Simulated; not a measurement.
# BeGe (triplet): one geometry, many settings at distance Ge1–Be2 = 4.790 Å

What do other methods and options give for BeGe (triplet) at this geometry, and how long do they take?

Program: an electronic-structure code, Gaussian basis. Level of theory: the settings change from run to run. These are calculated values, not measurements.

22 further runs of the same task are left out: 4 for a known fault of the program, 15 that didn't finish, 3 set aside as unsound or not needed. Runs told in other sessions of the task aren't counted.

## Step 1: The system

The geometry derives from a PBE0/def2-TZVP stationary point (not a proven minimum). One bond is set to the value named and the two fragments are kept rigid. No spin-orbit coupling is included. The filled d shell of Ge may be among the frozen orbitals whatever the setting's name suggests.

2 atoms, charge 0, spin multiplicity 3.

Atoms are counted from 1 here; the program's logs count them from 0.

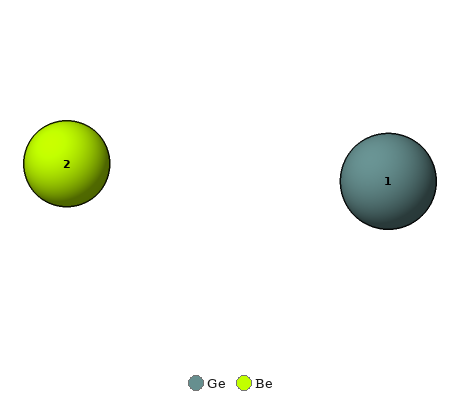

The geometry (germanium teal, beryllium green); atoms are numbered from 1 in the order of the file.

## Step 2: CISD/cc-pVDZ

in.yaml

```yaml
crystal:
  periodic: [false, false, false]
  atoms:
    - {symbol: Ge, position_ang: [0.000000, 0.000000, 0.000000]}
    - {symbol: Be, position_ang: [0.000000, 0.000000, 4.790000]}
basis:
  gaussian: {orbitals: cc-pVDZ}
magnetization: {spin_polarized: false, initial_magnetization: 2}
correlation: {active_space: {ras: {orbitals: [2, 2, 22], electrons: 6, max_holes: 2, max_particles: 2}, fixed_orbitals: true}}
accuracy: high
output: {forces: true}
```

The run is started by

```console
dft run in.yaml --threads 1 --pin off --events-out ev --progress --plain --max-ram 2393MiB
```

Standard output:

```text
Functional definition: HF
  name "HF"
  cite "Fock, Z. Phys. 61, 126 (1930) doi:10.1007/BF01340294"
  parent pbe
  exchange = exact_x
  correlation = 0
718 factors; integrals over basis functions are off by at most 4.4e-9 eV
mean field evaluation 1: about -56867.7666 eV, gradient 3.4e0 eV
mean field evaluation 2: about -56867.7734 eV, gradient 3.4e0 eV
mean field evaluation 4: about -56867.9979 eV, gradient 3.2e-1 eV
mean field evaluation 8: about -56867.9995 eV, gradient 1.7e-2 eV
mean field evaluation 16: about -56868.0002 eV, gradient 1.3e-1 eV
mean field evaluation 32: about -56868.0086 eV, gradient 4.4e-5 eV
mean field evaluation 64: about -56868.0039 eV, gradient 5.7e-2 eV
mean field -56868.00860806 eV, -2089.8607698254 hartree, gradient 2.3e-8 eV, S^2 2.000000; 7 other end points of the search recorded, 0 dependent functions left out
reference -56868.00860806 eV, -2089.8607698254 hartree; 19, 17 occupied and 22, 24 virtual orbitals, 718 factors
state -56870.64830199 eV, -2089.9577767883 hartree
the calculation of the forces begins
Total energy: -56870.64830199 eV, -2089.9577767883 hartree
Atom 0 at     0.000000     0.000000     0.000000 Å, force     0.000000    -0.000000     0.019312 eV/Å
Atom 1 at     0.000000     0.000000     4.790000 Å, force    -0.000000     0.000000    -0.019312 eV/Å
Dipole moment:     0.000000    -0.000000     0.036406 e Å
```

Wall time 3.3 s (1 thread of Arm Neoverse V1, shared host).

From the report: 5,020 determinants.

## Step 3: CASSCF(4,5)/6-31G*

in.yaml

```yaml
crystal:
  periodic: [false, false, false]
  atoms:
    - {symbol: Ge, position_ang: [0.000000, 0.000000, 0.000000]}
    - {symbol: Be, position_ang: [0.000000, 0.000000, 4.790000]}
basis:
  gaussian: {orbitals: "6-31G*"}
magnetization: {spin_polarized: false, initial_magnetization: 2}
correlation: {active_space: {window: {electrons: 4, orbitals: 5}, states: [{multiplicity: 3, weights: [1, 0.5, 1, 1]}, {multiplicity: 5, weights: [1]}], root: 1}}
```

The command is unchanged.

Standard output:

```text
Functional definition: HF
  name "HF"
  cite "Fock, Z. Phys. 61, 126 (1930) doi:10.1007/BF01340294"
  parent pbe
  exchange = exact_x
  correlation = 0
728 factors; integrals over basis functions are off by at most 7.6e-8 eV
mean field evaluation 1: about -56860.7078 eV, gradient 3.5e0 eV
mean field evaluation 2: about -56860.7087 eV, gradient 3.5e0 eV
mean field evaluation 4: about -56860.9640 eV, gradient 8.3e-1 eV
mean field evaluation 8: about -56860.9649 eV, gradient 2.3e-2 eV
mean field evaluation 16: about -56860.9463 eV, gradient 5.8e-1 eV
mean field evaluation 32: about -56860.9627 eV, gradient 1.0e-1 eV
mean field evaluation 64: about -56860.9634 eV, gradient 2.3e-1 eV
mean field evaluation 96: about -56860.9470 eV, gradient 7.1e-4 eV
mean field -56860.96492734 eV, -2089.6019193335 hartree, gradient 8.8e-7 eV, S^2 2.000000; 9 other end points of the search recorded, 0 dependent functions left out
reference -56860.96492734 eV, -2089.6019193335 hartree; 19, 17 occupied and 31, 33 virtual orbitals, 728 factors
state -56861.45583143 eV, -2089.6199597261 hartree
state -56861.42322517 eV, -2089.6187614679 hartree
state -56861.42322517 eV, -2089.6187614679 hartree
state -56859.39136919 eV, -2089.5440921379 hartree
state -56859.41125093 eV, -2089.5448227786 hartree
an earlier search ended where averaged states of different weights were degenerate, so these states were given the mean of their weights and the orbitals were optimised with it
Total energy: -56861.42322517 eV, -2089.6187614679 hartree
```

It took 8 s on 1 thread of Arm Neoverse V1, shared host.

From the report: 100 determinants; active occupations (of the averaged states) 1.49, 0.83, 0.83, 0.53, 0.31.

## Step 4: MRCISD+Q(relaxed)(4,7)/STO-3G

in.yaml

```yaml
crystal:
  periodic: [false, false, false]
  atoms:
    - {symbol: Ge, position_ang: [0.000000, 0.000000, 0.000000]}
    - {symbol: Be, position_ang: [0.000000, 0.000000, 4.790000]}
basis:
  gaussian: {orbitals: STO-3G}
magnetization: {spin_polarized: false, initial_magnetization: 2}
correlation: {method: fic_mrcisd_q_relaxed, electrons: valence, active_space: {window: {electrons: 4, orbitals: 7}}}
```

Same command.

Standard output:

```text
Functional definition: HF
  name "HF"
  cite "Fock, Z. Phys. 61, 126 (1930) doi:10.1007/BF01340294"
  parent pbe
  exchange = exact_x
  correlation = 0
227 factors; integrals over basis functions are off by at most 2.7e-5 eV
mean field evaluation 1: about -56218.3783 eV, gradient 1.1e0 eV
mean field evaluation 2: about -56218.3786 eV, gradient 1.1e0 eV
mean field evaluation 4: about -56218.4069 eV, gradient 9.7e-2 eV
mean field evaluation 8: about -56218.4072 eV, gradient 1.5e-6 eV
mean field evaluation 16: about -56218.4036 eV, gradient 2.4e-1 eV
mean field evaluation 32: about -56218.4065 eV, gradient 1.4e-2 eV
mean field evaluation 64: about -56218.4036 eV, gradient 2.4e-1 eV
mean field -56218.40721821 eV, -2065.9883590643 hartree, gradient 1.5e-6 eV, S^2 2.000000; 9 other end points of the search recorded, 0 dependent functions left out
reference -56218.40721821 eV, -2065.9883590643 hartree; 19, 17 occupied and 4, 6 virtual orbitals, 227 factors
state -56219.81172174 eV, -2066.0399736168 hartree
contracted CI cycle   1: correlation -0.00000000 eV, -0.0000000000 hartree, residual 2.75e0 eV
contracted CI cycle   2: correlation -0.36041971 eV, -0.0132451802 hartree, residual 9.21e-1 eV
contracted CI cycle   3: correlation -0.37085502 eV, -0.0136286706 hartree, residual 1.14e-1 eV
contracted CI cycle   4: correlation -0.37113482 eV, -0.0136389531 hartree, residual 3.82e-2 eV
contracted CI cycle   5: correlation -0.37118123 eV, -0.0136406586 hartree, residual 2.00e-2 eV
contracted CI cycle   6: correlation -0.37119257 eV, -0.0136410752 hartree, residual 1.16e-2 eV
contracted CI cycle   7: correlation -0.37119433 eV, -0.0136411399 hartree, residual 2.09e-3 eV
state -56219.81172174 eV, -2066.0399736168 hartree; corrected -56220.19015746 eV, -2066.0538808729 hartree
Total energy: -56220.19015746 eV, -2066.0538808729 hartree
```

Run time: 1.1 s. Hardware: 1 thread of Arm Neoverse V1, shared host.

From the report: 108 determinants; active occupations 1.79, 1.00, 1.00, 0.07, 0.07, 0.07, 0.00.

## Step 5: MRCISD+Q(2,3)/cc-pVDZ

in.yaml

```yaml
crystal:
  periodic: [false, false, false]
  atoms:
    - {symbol: Ge, position_ang: [0.000000, 0.000000, 0.000000]}
    - {symbol: Be, position_ang: [0.000000, 0.000000, 4.790000]}
basis:
  gaussian: {orbitals: cc-pVDZ, fitting: {mean_field: def2-universal-jkfit}}
magnetization: {spin_polarized: false, initial_magnetization: 2}
correlation: {method: fic_mrcisd_q, electrons: outside_noble_gas, active_space: {window: {electrons: 2, orbitals: 3}}}
```

The command is unchanged.

Standard output:

```text
Functional definition: HF
  name "HF"
  cite "Fock, Z. Phys. 61, 126 (1930) doi:10.1007/BF01340294"
  parent pbe
  exchange = exact_x
  correlation = 0
317 factors; integrals over basis functions are off by at most 3.2e-1 eV
mean field evaluation 1: about -56867.7683 eV, gradient 3.4e0 eV
mean field evaluation 2: about -56867.9871 eV, gradient 1.4e0 eV
mean field evaluation 4: about -56867.9981 eV, gradient 6.7e-2 eV
mean field evaluation 8: about -56867.9987 eV, gradient 1.3e-1 eV
mean field evaluation 16: about -56868.0073 eV, gradient 2.6e-6 eV
mean field evaluation 32: about -56867.9869 eV, gradient 1.6e0 eV
mean field -56868.00729116 eV, -2089.8607214303 hartree, gradient 2.0e-6 eV, S^2 2.000000; 7 other end points of the search recorded, 0 dependent functions left out
reference -56868.00729116 eV, -2089.8607214303 hartree; 19, 17 occupied and 22, 24 virtual orbitals, 317 factors
state -56868.00729116 eV, -2089.8607214303 hartree
contracted CI cycle   1: correlation 0.00000000 eV, 0.0000000000 hartree, residual 8.36e0 eV
contracted CI cycle   2: correlation -2.50104199 eV, -0.0919115978 hartree, residual 1.63e0 eV
contracted CI cycle   3: correlation -2.63282370 eV, -0.0967544863 hartree, residual 4.24e-1 eV
contracted CI cycle   4: correlation -2.63871547 eV, -0.0969710049 hartree, residual 8.61e-2 eV
contracted CI cycle   5: correlation -2.63892917 eV, -0.0969788582 hartree, residual 2.50e-2 eV
contracted CI cycle   6: correlation -2.63894869 eV, -0.0969795757 hartree, residual 6.70e-3 eV
contracted CI cycle   7: correlation -2.63895025 eV, -0.0969796329 hartree, residual 2.22e-3 eV
contracted CI cycle   8: correlation -2.63895043 eV, -0.0969796395 hartree, residual 6.95e-4 eV
contracted CI cycle   9: correlation -2.63895045 eV, -0.0969796401 hartree, residual 2.34e-4 eV
state -56868.00729116 eV, -2089.8607214303 hartree; corrected -56870.99363594 eV, -2089.9704675769 hartree
WARN: 1 active orbitals are nearly empty or full. The corrections depend on them more than the energy does, and are more stable in an active space without them
Total energy: -56870.99363594 eV, -2089.9704675769 hartree
```

Run time: 1.8 s. Hardware: 1 thread of Arm Neoverse V1, shared host.

From the report: 2 determinants; active occupations 1.00, 1.00, 0.00. The report marks this result as in doubt.

## Step 6: MRCISD+Q(relaxed)(2,4)/def2-mTZVP

in.yaml

```yaml
crystal:
  periodic: [false, false, false]
  atoms:
    - {symbol: Ge, position_ang: [0.000000, 0.000000, 0.000000]}
    - {symbol: Be, position_ang: [0.000000, 0.000000, 4.790000]}
basis:
  gaussian: {orbitals: def2-mTZVP}
magnetization: {spin_polarized: false, initial_magnetization: 2}
correlation: {method: fic_mrcisd_q_relaxed, electrons: outside_noble_gas, active_space: {window: {electrons: 2, orbitals: 4}}}
```

Same command.

Standard output:

```text
Functional definition: HF
  name "HF"
  cite "Fock, Z. Phys. 61, 126 (1930) doi:10.1007/BF01340294"
  parent pbe
  exchange = exact_x
  correlation = 0
484 factors; integrals over basis functions are off by at most 1.8e-4 eV
mean field evaluation 1: about -56868.5311 eV, gradient 3.6e0 eV
mean field evaluation 2: about -56868.5314 eV, gradient 3.6e0 eV
mean field evaluation 4: about -56868.7604 eV, gradient 8.5e-1 eV
mean field evaluation 8: about -56868.7618 eV, gradient 1.2e-4 eV
mean field evaluation 16: about -56868.7626 eV, gradient 3.4e-2 eV
mean field evaluation 32: about -56868.7703 eV, gradient 8.7e-7 eV
mean field evaluation 64: about -56868.7701 eV, gradient 1.3e-1 eV
mean field -56868.77028152 eV, -2089.8887608090 hartree, gradient 6.3e-7 eV, S^2 2.000000; 7 other end points of the search recorded, 0 dependent functions left out
reference -56868.77028152 eV, -2089.8887608090 hartree; 19, 17 occupied and 28, 30 virtual orbitals, 484 factors
state -56868.85733455 eV, -2089.8919599489 hartree
contracted CI cycle   1: correlation 0.00000000 eV, 0.0000000000 hartree, residual 8.66e0 eV
contracted CI cycle   2: correlation -2.42477653 eV, -0.0891088938 hartree, residual 2.29e0 eV
contracted CI cycle   3: correlation -2.55892744 eV, -0.0940388489 hartree, residual 6.72e-1 eV
contracted CI cycle   4: correlation -2.56889923 eV, -0.0944053055 hartree, residual 1.58e-1 eV
contracted CI cycle   5: correlation -2.56940287 eV, -0.0944238139 hartree, residual 3.42e-2 eV
contracted CI cycle   6: correlation -2.56942548 eV, -0.0944246446 hartree, residual 9.16e-3 eV
contracted CI cycle   7: correlation -2.56942746 eV, -0.0944247176 hartree, residual 3.51e-3 eV
contracted CI cycle   8: correlation -2.56942776 eV, -0.0944247285 hartree, residual 1.19e-3 eV
contracted CI cycle   9: correlation -2.56942779 eV, -0.0944247298 hartree, residual 4.79e-4 eV
state -56868.85733455 eV, -2089.8919599489 hartree; corrected -56871.76574725 eV, -2089.9988421441 hartree
Total energy: -56871.76574725 eV, -2089.9988421441 hartree
```

Wall time 3.6 s (1 thread of Arm Neoverse V1, shared host).

From the report: 4 determinants; active occupations 1.00, 1.00, 0.00, 0.00.

## Step 7: CASCI(2,3)/6-31G*

in.yaml

```yaml
crystal:
  periodic: [false, false, false]
  atoms:
    - {symbol: Ge, position_ang: [0.000000, 0.000000, 0.000000]}
    - {symbol: Be, position_ang: [0.000000, 0.000000, 4.790000]}
basis:
  gaussian: {orbitals: "6-31G*"}
magnetization: {spin_polarized: false, initial_magnetization: 2}
correlation: {active_space: {window: {electrons: 2, orbitals: 3}, fixed_orbitals: true}}
```

Launched as before.

Standard output:

```text
Functional definition: HF
  name "HF"
  cite "Fock, Z. Phys. 61, 126 (1930) doi:10.1007/BF01340294"
  parent pbe
  exchange = exact_x
  correlation = 0
449 factors; integrals over basis functions are off by at most 4.1e-4 eV
mean field evaluation 1: about -56860.7082 eV, gradient 3.5e0 eV
mean field evaluation 2: about -56860.7089 eV, gradient 3.5e0 eV
mean field evaluation 4: about -56860.9635 eV, gradient 8.2e-1 eV
mean field evaluation 8: about -56860.9649 eV, gradient 2.4e-2 eV
mean field evaluation 16: about -56860.9432 eV, gradient 5.7e-1 eV
mean field evaluation 32: about -56860.9626 eV, gradient 1.0e-1 eV
mean field evaluation 64: about -56860.9643 eV, gradient 5.1e-2 eV
mean field evaluation 96: about -56860.9469 eV, gradient 1.0e-6 eV
mean field -56860.96490405 eV, -2089.6019184777 hartree, gradient 5.0e-7 eV, S^2 2.000000; 9 other end points of the search recorded, 0 dependent functions left out
reference -56860.96490405 eV, -2089.6019184777 hartree; 19, 17 occupied and 31, 33 virtual orbitals, 449 factors
state -56860.96490405 eV, -2089.6019184777 hartree
Total energy: -56860.96490405 eV, -2089.6019184777 hartree
```

Wall time 1.5 s (1 thread of Arm Neoverse V1, shared host).

From the report: 2 determinants; active occupations 1.00, 1.00, 0.00. With so small a space the active step adds no correlation: the energy is the mean field's.

## Step 8: CISD/def2-SVPD

in.yaml

```yaml
crystal:
  periodic: [false, false, false]
  atoms:
    - {symbol: Ge, position_ang: [0.000000, 0.000000, 0.000000]}
    - {symbol: Be, position_ang: [0.000000, 0.000000, 4.790000]}
basis:
  gaussian: {orbitals: def2-SVPD}
magnetization: {spin_polarized: false, initial_magnetization: 2}
hamiltonian: {pseudopotentials: {relativity: scalar}}
correlation: {active_space: {ras: {orbitals: [2, 2, 31], electrons: 6, max_holes: 2, max_particles: 2}, fixed_orbitals: true}}
output: {forces: true}
```

Launched as before.

Standard output:

```text
Functional definition: HF
  name "HF"
  cite "Fock, Z. Phys. 61, 126 (1930) doi:10.1007/BF01340294"
  parent pbe
  exchange = exact_x
  correlation = 0
517 factors; integrals over basis functions are off by at most 2.0e-4 eV
mean field evaluation 1: about -57327.2641 eV, gradient 3.6e0 eV
mean field evaluation 2: about -57327.2670 eV, gradient 3.6e0 eV
mean field evaluation 4: about -57327.5263 eV, gradient 6.3e-1 eV
mean field evaluation 8: about -57327.5290 eV, gradient 1.1e-1 eV
mean field evaluation 16: about -57327.5295 eV, gradient 1.8e-1 eV
mean field evaluation 32: about -57327.5364 eV, gradient 7.8e-3 eV
mean field evaluation 64: about -57327.5359 eV, gradient 6.5e-3 eV
mean field -57327.53644803 eV, -2106.7481064653 hartree, gradient 6.5e-7 eV, S^2 2.000000; 7 other end points of the search recorded, 0 dependent functions left out
reference -57327.53644803 eV, -2106.7481064653 hartree; 19, 17 occupied and 31, 33 virtual orbitals, 517 factors
state -57330.21754287 eV, -2106.8466348833 hartree
the calculation of the forces begins
Total energy: -57330.21754287 eV, -2106.8466348833 hartree
Relativity: scalar
Atom 0 at     0.000000     0.000000     0.000000 Å, force    -0.000000     0.000000     0.021811 eV/Å
Atom 1 at     0.000000     0.000000     4.790000 Å, force     0.000000    -0.000000    -0.021811 eV/Å
Dipole moment:     0.000000     0.000000     0.033776 e Å
```

It took 3.2 s on 1 thread of Arm Neoverse V1, shared host.

From the report: 9,882 determinants.

## Step 9: CASSCF(6,4)/6-31G

in.yaml

```yaml
crystal:
  periodic: [false, false, false]
  atoms:
    - {symbol: Ge, position_ang: [0.000000, 0.000000, 0.000000]}
    - {symbol: Be, position_ang: [0.000000, 0.000000, 4.790000]}
basis:
  gaussian: {orbitals: 6-31G}
magnetization: {spin_polarized: false, initial_magnetization: 2}
correlation: {active_space: {window: {electrons: 6, orbitals: 4}, states: [{multiplicity: 3, weights: [1, 1, 1, 0.5]}]}}
```

The command is unchanged.

Standard output:

```text
Functional definition: HF
  name "HF"
  cite "Fock, Z. Phys. 61, 126 (1930) doi:10.1007/BF01340294"
  parent pbe
  exchange = exact_x
  correlation = 0
597 factors; integrals over basis functions are off by at most 1.4e-7 eV
mean field evaluation 1: about -56859.4675 eV, gradient 3.4e0 eV
mean field evaluation 2: about -56859.4686 eV, gradient 3.4e0 eV
mean field evaluation 4: about -56859.7193 eV, gradient 6.7e-1 eV
mean field evaluation 8: about -56859.7209 eV, gradient 1.3e-4 eV
mean field evaluation 16: about -56859.7020 eV, gradient 4.9e-1 eV
mean field evaluation 32: about -56859.7207 eV, gradient 5.5e-2 eV
mean field evaluation 64: about -56859.7204 eV, gradient 4.4e-2 eV
mean field evaluation 96: about -56859.7024 eV, gradient 7.9e-6 eV
mean field -56859.72089014 eV, -2089.5562018095 hartree, gradient 2.5e-6 eV, S^2 2.000000; 9 other end points of the search recorded, 0 dependent functions left out
reference -56859.72089014 eV, -2089.5562018095 hartree; 19, 17 occupied and 19, 21 virtual orbitals, 597 factors
state -56858.83245366 eV, -2089.5235523712 hartree
state -56854.77450959 eV, -2089.3744256773 hartree
state -56854.05171214 eV, -2089.3478633607 hartree
state -56851.01989344 eV, -2089.2364460787 hartree
Total energy: -56855.19103489 eV, -2089.3897326996 hartree
```

Wall time 3 s (1 thread of Arm Neoverse V1, shared host).

From the report: 16 determinants; active occupations (of the averaged states) 1.86, 1.43, 1.43, 1.29.

(Part 1 of 2 ends here.)
